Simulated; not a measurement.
# Single-point calculation of HfN (part 1 of 2)

- system: HfN (slab, 24 atoms in the cell)
- method: DFT PBE+D3(BJ), scalar-relativistic, plane waves, PAW, no spin polarisation

The structure derives from an entry of the Crystallography Open Database. It belongs to a series of runs on one base structure; here: the slab at its places in the relaxed adsorbed structure. Figures and captions count atoms from 1; the log counts them from 0 in places.

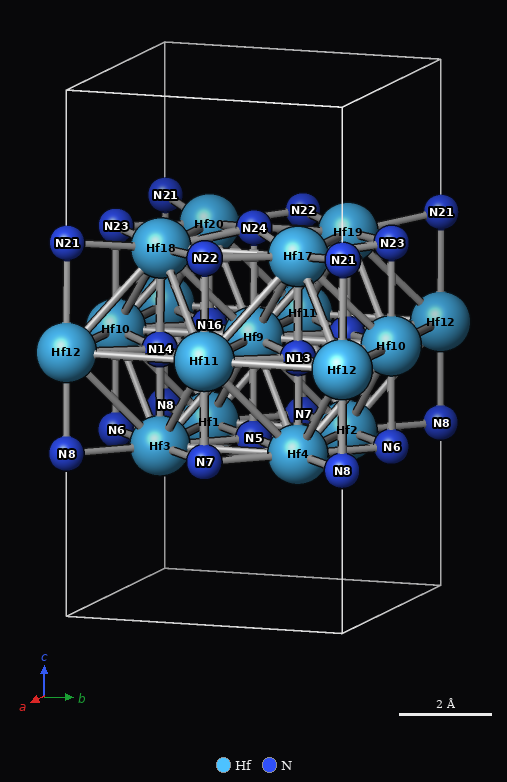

*The structure as given in the input (ball-and-stick view of the cell of the calculation, with the vacuum cut short, seen slightly off an axis; atoms are numbered from 1 in the order of the input). An atom can appear more than once, as a periodic image.*

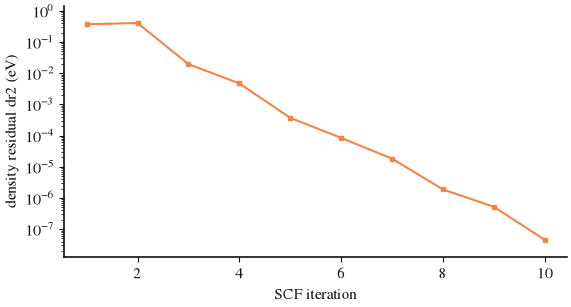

*Convergence of the self-consistent field: density residual dr2 against the SCF iteration.*

The residual falls almost steadily, with no more than small rises.

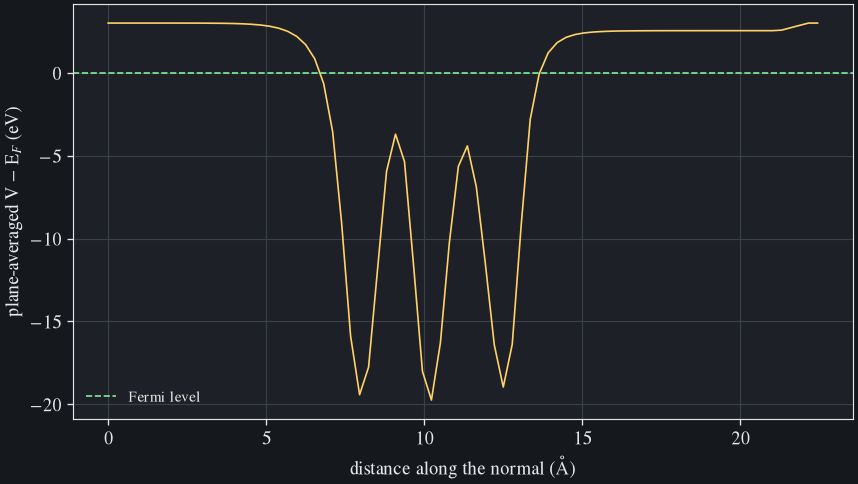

*Plane average of the electrostatic potential energy of an electron across the cell, from the Fermi level.*

The vacuum level lies 2.55 eV above the Fermi level on the upper side and 3.01 eV on the lower.

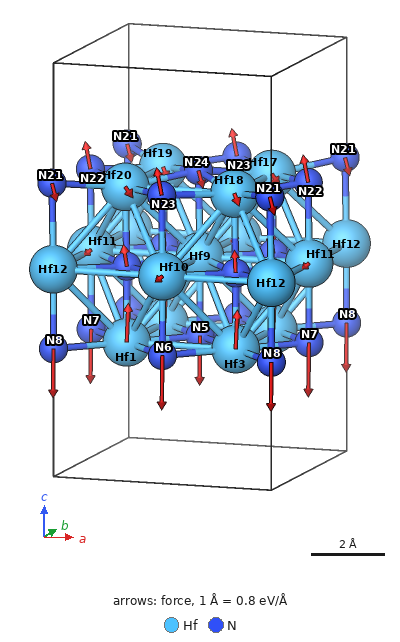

*Forces on the atoms as red arrows (ball-and-stick view of the cell of the calculation, with the vacuum cut short, seen slightly off an axis; atoms are numbered from 1 in the order of the input); the smallest are left out.*

The largest act on N6, N7 (1.25 eV/Å); N5 (1.14 eV/Å); N8 (1.13 eV/Å); Hf1, Hf2, Hf3, Hf4 (0.90 eV/Å), among others. The geometry is not a stationary point of this energy.

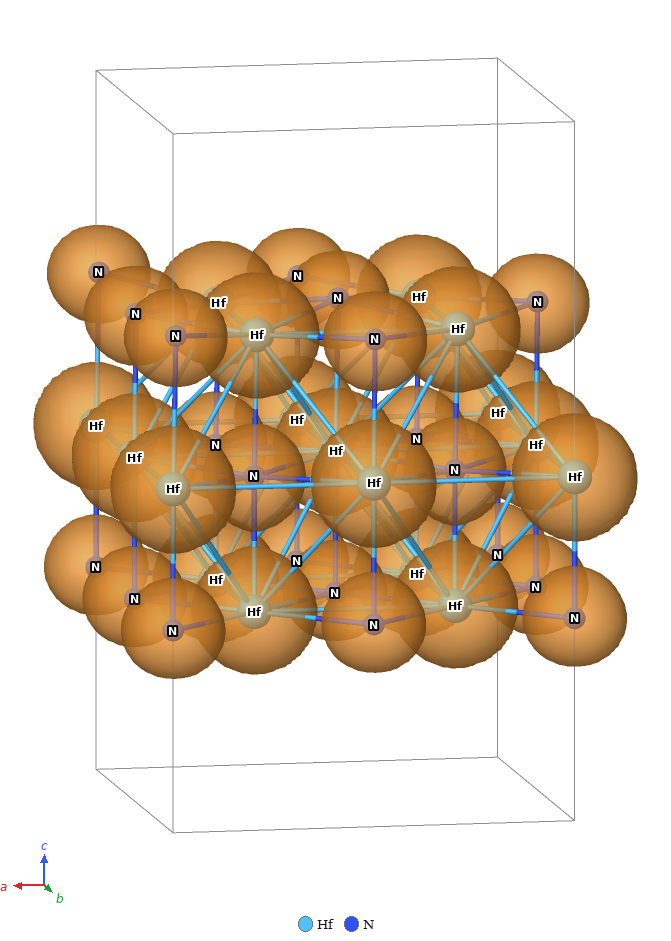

*Isosurface of the valence charge density (pseudo) at 0.8 e/Å³ (orange), seen at an oblique angle. Sticks mark near contacts.*

At this value the density breaks into separate islands; it holds about 80 % of the electrons treated as valence (semicore included). It is pinched off along the Hf–N (2.14 Å), Hf–Hf (3.09 Å), Hf–N (2.23 Å) and Hf–N (2.28 Å) contacts. On the grid the lowest density along these lines, outside the cores, is 0.67 e/Å³ (Hf–N, 2.14 Å), 0.21 e/Å³ (Hf–Hf, 3.09 Å), 0.54 e/Å³ (Hf–N, 2.23 Å) and 0.49 e/Å³ (Hf–N, 2.28 Å). Core electrons are frozen (PAW), so the fields are smoothed inside the atomic spheres.

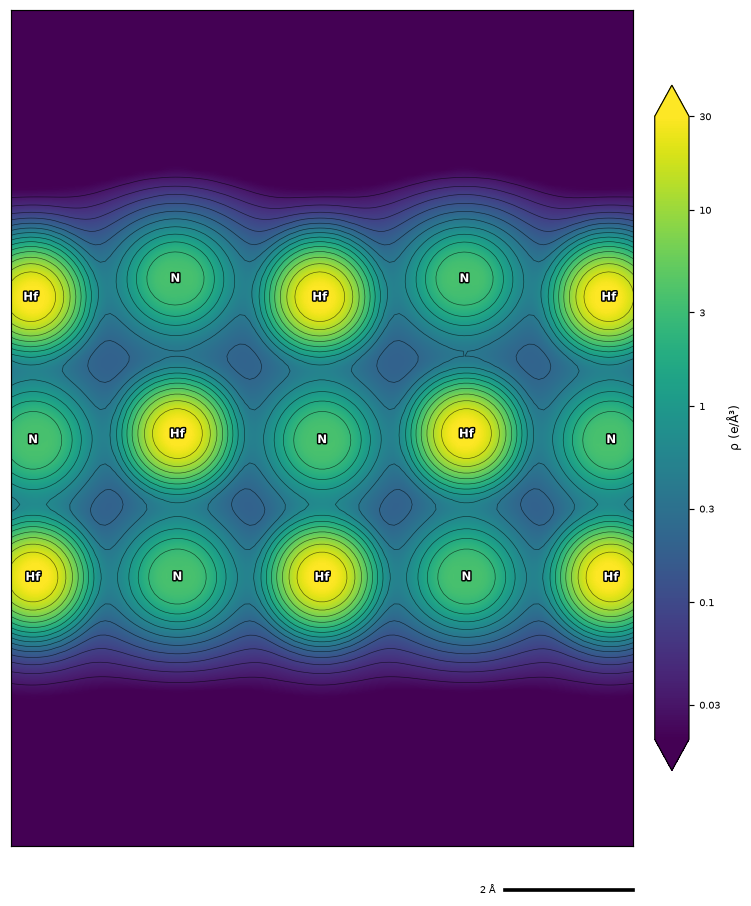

*Valence charge density (pseudo) on the (110) plane of the calculation cell, a cut from vacuum to vacuum.*

The section cuts through Hf and N sites. Hf–N (2.14 Å): ρ at the midpoint is about 0.7 e/Å³. Hf–Hf (3.09 Å): ρ is about 0.21 e/Å³ halfway. Hf–N (2.26 Å): ρ is about 0.53 e/Å³ halfway. Hf–N (2.42 Å): ρ is about 0.37 e/Å³ halfway. The density dies away to nearly zero in the vacuum.

These pictures come from the run below.

The input
```yaml
crystal:
  lattice:
    - [6.3878118675, 0.0, 0.0]
    - [0.0, 6.3878118675, 0.0]
    - [0.0, 0.0, 22.7234650885]
  atoms:
    - { symbol: Hf, position: [0.25, 0.25, 0.3520589826] }
    - { symbol: Hf, position: [0.25, 0.75, 0.3520589826] }
    - { symbol: Hf, position: [0.75, 0.25, 0.3520589826] }
    - { symbol: Hf, position: [0.75, 0.75, 0.3520589826] }
    - { symbol: "N", position: [0.5, 0.5, 0.3520589826] }
    - { symbol: "N", position: [0.5, 0.0, 0.3520589826] }
    - { symbol: "N", position: [0.0, 0.5, 0.3520589826] }
    - { symbol: "N", position: [0.0, 0.0, 0.3520589826] }
    - { symbol: Hf, position: [0.4997649304, 0.5000030369, 0.450623227] }
    - { symbol: Hf, position: [0.5005226795, 1.4312e-06, 0.4503865571] }
    - { symbol: Hf, position: [0.0004941409, 0.4999934165, 0.4503839882] }
    - { symbol: Hf, position: [-0.0002150406, -3.2087e-06, 0.4506289066] }
    - { symbol: "N", position: [0.7500231942, 0.7507939369, 0.4462750412] }
    - { symbol: "N", position: [0.7500235675, 0.2492171341, 0.4462723933] }
    - { symbol: "N", position: [0.2500307595, 0.749208932, 0.4462718237] }
    - { symbol: "N", position: [0.2500117509, 0.2507941006, 0.4462669838] }
    - { symbol: Hf, position: [0.7436415017, 0.7487468684, 0.5447333827] }
    - { symbol: Hf, position: [0.7436699278, 0.2512564826, 0.5447308564] }
    - { symbol: Hf, position: [0.2436174462, 0.7512881732, 0.5447328115] }
    - { symbol: Hf, position: [0.2436385667, 0.2487079016, 0.5447319644] }
    - { symbol: "N", position: [-0.0070143447, 9.2575e-06, 0.5571372008] }
    - { symbol: "N", position: [-0.0033693069, 0.5000108027, 0.5505487522] }
    - { symbol: "N", position: [0.4966301073, -2.6332e-06, 0.5505372388] }
    - { symbol: "N", position: [0.493007244, 0.4999916661, 0.5570401151] }
basis:
  ecutwfc: 420
kpoints:
  mp_grid: { grid: [3, 3, 1] }
hamiltonian:
  xc: pbe
  dispersion: d3bj
scf:
  occupations: { method: gaussian, width: 0.1 }
output:
  forces: true
  eigenvalues: true
  write_density: true
  volumetric_format: npy
efield:
  axis: 3
  dipole_correction: true
  ramp_width: 0.04
```

Launch command:
```bash
dft run input.yaml --threads 4 --pin off --max-ram 10240MiB --backend cpu --events-out ev --progress --plain --runs-dir out
```

The program's output
```
Warning: at least one further symmetry operation maps every atom of the structure, as the run holds it, onto an atom to within 2.86e-5 (fractional), and is not used: no operation is sought that the atoms, as the run holds them, miss by more than 2.00e-5, twice crystal.symmetry.tolerance (1.0e-5). The run uses 1 unitary operations. The run imposes no operation that its atoms and lattice do not hold. Figures that only the operations left out would make equal are not made equal, and some can differ by far more than the structure misses those operations by: interpolated phonon frequencies and what the tetrahedron methods give by atom among them (crystal.symmetry.tolerance lists what is known). If the more symmetric structure is meant (of a frozen-density pass: in the run whose state it reads), write the positions to more decimals or symmetrise them. If the atoms are displaced on purpose, the operation is rightly left out
Engine: dft, x86_64-unknown-linux-gnu
Pseudopotentials: kind: paw
Pseudopotential: Hf, paw, valence charge 26, recommended cutoff 420 eV (normal), Hf.paw
Pseudopotential: N, paw, valence charge 5, recommended cutoff 420 eV (normal), N.paw
Functional definition: PBE
  parameter kappa = 0.804
  parameter beta = 0.06672455060314922
  exchange = pbe_x(kappa = kappa, mu = beta*pi^2/3)
  correlation = pbe_c(beta = beta)
Crystal: 24 atoms, lattice volume = 927.211 Å³
Basis set: ecut = 420 eV, 18135 PW (Γ), exchange–correlation on 90×90×320 points (8 copies of the dense FFT grid, shifted against one another)
Bands: 224, of which v1, the nominal top of the filled ones, is band 186 counted from 1 (185 counted from 0)
Symmetry: 1 space group operations
Space group: P1 (ITA 1), of the structure as read, at distance tolerance 9.8e-5 Å
k-points: 5 of 9 (time reversal used)
Non-local potential: Hf, projectors of the file, l = 0: 3, l = 1: 2, l = 2: 2, l = 3: 3
Non-local potential: N, projectors of the file, l = 0: 2, l = 1: 2, l = 2: 1
PAW form: soft (Blöchl's): semilocal exchange-correlation on the pseudo side does not see the compensation charge
PAW one-centre angular grid: Hf, 590 points (default); XC on 64 Gauss nodes
PAW one-centre angular grid: N, 110 points (default); XC on 64 Gauss nodes
Initial density: superposition of atomic densities (neutral atoms: chi_scale 0, normalization atom), corrected by the library's trained network
Initial wavefunctions: pseudopotential atomic-orbital guess
Functional: x = pbe(κ = 0.804, μ = 0.2195149727645171), c = pbe(β = 0.06672455060314922)
SCF iter   1: F=—  HF=-193302.744454 eV  |F-HF|=—  |Δ(HF+E_count)|=         —  Δρ=3.45e-3  dr2=3.68e-1  ethr=1.77e-3  p=0.030 e·Å  D=5.80e-3 V/Å  ΔV_dip=-0.13 eV  dr2_dipole=2.44e-3  V_vac-E_F(+/−)=2.58/2.71 eV  ⟨swp⟩=6.8  Hψ=4416  notcnv=0  defer=11
efield: sawtooth ramp at fractional position 0.9346 (placed from the atoms, in the widest stretch of the axis that holds none; the zero of the levels goes with the place), width 0.0400; the density the first Hamiltonian is built on has a dipole p = 0.030 e·Å; the dipole correction subtracts the counter field D = 5.80e-3 V/Å, which shifts the + side's vacuum level by -0.13 eV against the − side's; the planar-averaged density in the ramp window peaks in size at 1.0e-5 e/Å³
preconditioner: auto → LDOS  [insulator: Δε(μ)=0.294 eV  Ē_g=17.282 eV  σ=0.100 eV  W_gap=0.96  n_scr=204 (ndim 8)  ℏωp=22.7 eV  f_vac=0.649  D(μ)=1.36/eV (n_scr^D=2)  ε∞_Penn≈2.7  β→1.0]
SCF iter   2: F=—  HF=-193302.789693 eV  |F-HF|=—  |Δ(HF+E_count)|=   4.52e-2  Δρ=4.59e-3  dr2=4.04e-1  ethr=9.88e-5  p=0.066 e·Å  D=1.29e-2 V/Å  ΔV_dip=-0.29 eV  dr2_dipole=6.35e-2  V_vac-E_F(+/−)=2.59/2.88 eV  ⟨swp⟩=2.4  Hψ=2209  notcnv=0  defer=143
SCF iter   3: F=—  HF=-193302.737189 eV  |F-HF|=—  |Δ(HF+E_count)|=   5.25e-2  Δρ=1.22e-3  dr2=1.95e-2  ethr=9.88e-5  p=0.084 e·Å  D=1.63e-2 V/Å  ΔV_dip=-0.37 eV  dr2_dipole=2.81e-4  V_vac-E_F(+/−)=2.55/2.92 eV  ⟨swp⟩=2.0  Hψ=1726  notcnv=0  defer=143
SCF iter   4: F=—  HF=-193302.734272 eV  |F-HF|=—  |Δ(HF+E_count)|=   2.92e-3  Δρ=5.04e-4  dr2=4.69e-3  ethr=5.24e-6  p=0.096 e·Å  D=1.87e-2 V/Å  ΔV_dip=-0.42 eV  dr2_dipole=2.65e-4  V_vac-E_F(+/−)=2.54/2.96 eV  ⟨swp⟩=3.0  Hψ=2525  notcnv=0  defer=143
SCF iter   5: F=—  HF=-193302.733220 eV  |F-HF|=—  |Δ(HF+E_count)|=   1.05e-3  Δρ=1.45e-4  dr2=3.70e-4  ethr=1.26e-6  p=0.099 e·Å  D=1.93e-2 V/Å  ΔV_dip=-0.44 eV  dr2_dipole=4.67e-5  V_vac-E_F(+/−)=2.54/2.98 eV  ⟨swp⟩=2.0  Hψ=1705  notcnv=0  defer=143
SCF iter   6: F=—  HF=-193302.733137 eV  |F-HF|=—  |Δ(HF+E_count)|=   8.31e-5  Δρ=4.68e-5  dr2=8.43e-5  ethr=9.94e-8  p=0.101 e·Å  D=1.97e-2 V/Å  ΔV_dip=-0.45 eV  dr2_dipole=9.75e-6  V_vac-E_F(+/−)=2.55/2.99 eV  ⟨swp⟩=3.0  Hψ=1878  notcnv=0  defer=143
SCF iter   7: F=—  HF=-193302.732794 eV  |F-HF|=—  |Δ(HF+E_count)|=   3.43e-4  Δρ=3.66e-5  dr2=1.82e-5  ethr=2.27e-8  p=0.103 e·Å  D=2.00e-2 V/Å  ΔV_dip=-0.46 eV  dr2_dipole=8.99e-9  V_vac-E_F(+/−)=2.55/3.01 eV  ⟨swp⟩=2.6  Hψ=1819  notcnv=0  defer=136
SCF iter   8: F=—  HF=-193302.732793 eV  |F-HF|=—  |Δ(HF+E_count)|=   4.46e-7  Δρ=1.12e-5  dr2=1.88e-6  ethr=4.90e-9  p=0.103 e·Å  D=2.01e-2 V/Å  ΔV_dip=-0.46 eV  dr2_dipole=5.59e-10  V_vac-E_F(+/−)=2.55/3.01 eV  ⟨swp⟩=3.0  Hψ=2252  notcnv=0  defer=136
SCF iter   9: F=—  HF=-193302.732795 eV  |F-HF|=—  |Δ(HF+E_count)|=   1.85e-6  Δρ=5.38e-6  dr2=5.21e-7  ethr=5.06e-10  p=0.103 e·Å  D=2.02e-2 V/Å  ΔV_dip=-0.46 eV  dr2_dipole=1.35e-9  V_vac-E_F(+/−)=2.55/3.01 eV  ⟨swp⟩=3.0  Hψ=1991  notcnv=0  defer=136
SCF iter  10: F=-193302.732795 eV  HF=-193302.732795 eV  |F-HF|=1.66e-9  |Δ(HF+E_count)|=   1.30e-7  Δρ=2.19e-6  dr2=4.58e-8  ethr=2.69e-11  p=0.103 e·Å  D=2.02e-2 V/Å  ΔV_dip=-0.46 eV  dr2_dipole=2.65e-9  V_vac-E_F(+/−)=2.55/3.01 eV  ⟨swp⟩=14.4  Hψ=7302  notcnv=0
SCF 1 converged in 10 iterations: F = -193302.732795 eV  dr2 = 4.58e-8
  greatest PAW one-centre occupation: 0.998 electrons in one spin orbital (limit 2), on the Hf atom at site 0 (counted from 0), in its partial waves of l = 0
SCF converged after 10 iterations
Free energy (F): -193302.732795 eV
Harris-Foulkes:  -193302.732795 eV  (|F-HF|=1.66e-9)
Internal energy: -193302.720362 eV  (E = F + TS)
E sigma→0 (E₀):  -193302.726579 eV
Entropy (-TS):   -0.012433 eV (-0.518 meV/atom)
Fermi energy:    5.275394 eV
Dipole field:    D = 0.020200 V/Å  (p = 0.103509 e·Å, saw-weighted, corrected)
Work function:   Φ+ = 2.5534 eV   Φ− = 3.0124 eV
Levels:          The Fermi level and band energies are counted from a zero that moves with the ramp; work functions are not
--- Per-component energies (eV) ---
  E_band       = -4765.266100
  E_kinetic    = 6644.711114
  E_local      = -659329.213059  (includes V_loc(G=0)·N_el)
  E_nonlocal   = -14383.631575
  E_hartree    = 324777.940360
  E_xc         = -4324.697756
  E_vxc        = -4117.159650  (∫ρ·V_xc dr)
  E_paw        = -84651.007523  (= ΣΔE_a)
  E_vpaw       = 16863.203234  (= ΣTr[D̂ρ^β])
  E_aug_tail   = 0.001118  (compensation charges beyond the density's cutoff)
  E_efield     = 0.001045  (sawtooth field / dipole correction)
  E_vefield    = 0.896583  (∫n·V_field dr)
  E_ewald      = 237969.220985
  E_disp       = -6.045073  (pairwise vdW)
  E_smearing   = -0.012433  (= −TS)
  E_closure    = -0.000000  (closes the sum)
  Σ components = -193302.732795   (vs F -193302.732795, Δ=0.00e0)
```

The PBE+D3(BJ) single point behind this (24 atoms in its input) took 19 s (wall time) on 4 threads of Intel Xeon 6975P-C (Granite Rapids), with a peak memory of 3.7 GiB. The host was shared with other jobs. The program was a development build.
